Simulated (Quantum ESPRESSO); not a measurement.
# The P K absorption edge of Ir₂P: what the core hole does

Ir₂P in the cubic space group Fm3̄m; a = 5.535 Å. The absorbing P atom has eight Ir at 2.40 Å as nearest neighbours. The P K edge was computed with PBEsol in Quantum ESPRESSO's XSpectra, from dipole transitions into the empty bands. Each line is drawn as a Lorentzian of 0.4 eV half width that widens to 1.75 eV at 25 eV.

Both curves are for the same site and scaled to the same mean over the first 20 eV, so a change of the whole doesn't show. Each counts energy from its own Fermi level.

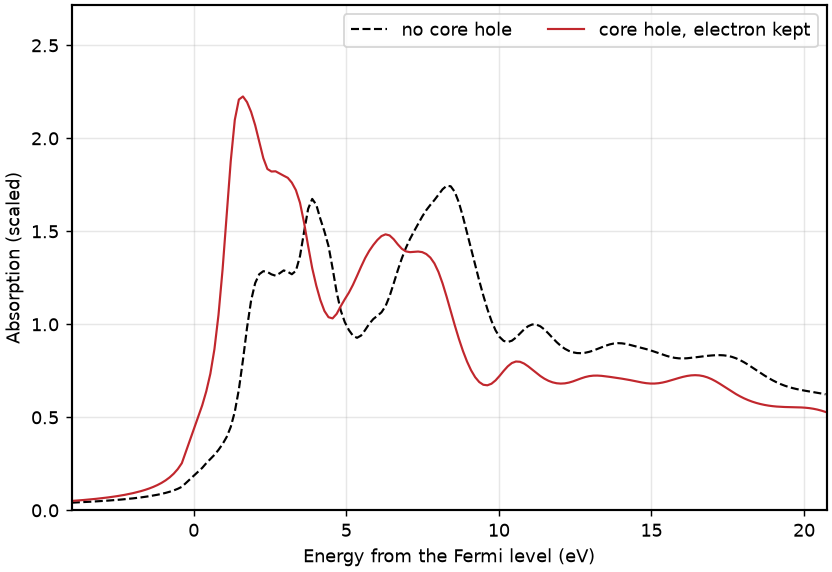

With the hole, the first 6 eV of the scaled curve hold 44 % more weight than without it. Point by point the curves differ by up to 70 % of the greatest height. One expects this: the hole pulls the empty states of its own atom down. The cell is small for a core hole: its images are 5.5 Å away. Part of the fall towards the end of the range may be lost weight, since the method's partial waves grow incomplete there.

Run times and hardware (PBEsol, PIr2, cutoff 40 Ry), all on 4 MPI ranks of Arm Neoverse V1, shared host:

| program | run | atoms | k-mesh | core hole | wall time |
| --- | --- | --- | --- | --- | --- |
| Quantum ESPRESSO's pw.x | SCF | 3 | 8×8×8 | – | 7.8 s |
| Quantum ESPRESSO's xspectra.x | absorption spectrum | 3 | 9×9×9 | – | 31 s |
| Quantum ESPRESSO's pw.x | SCF | 12 | 5×5×5 | XCH | 44 s |
| Quantum ESPRESSO's xspectra.x | absorption spectrum | 12 | 6×6×6 | XCH | 1.9 min |

Each time is that of one step. Some steps read the files of earlier runs, which need not all be listed here.

[This study's Quantum ESPRESSO runs used version 7.5.]
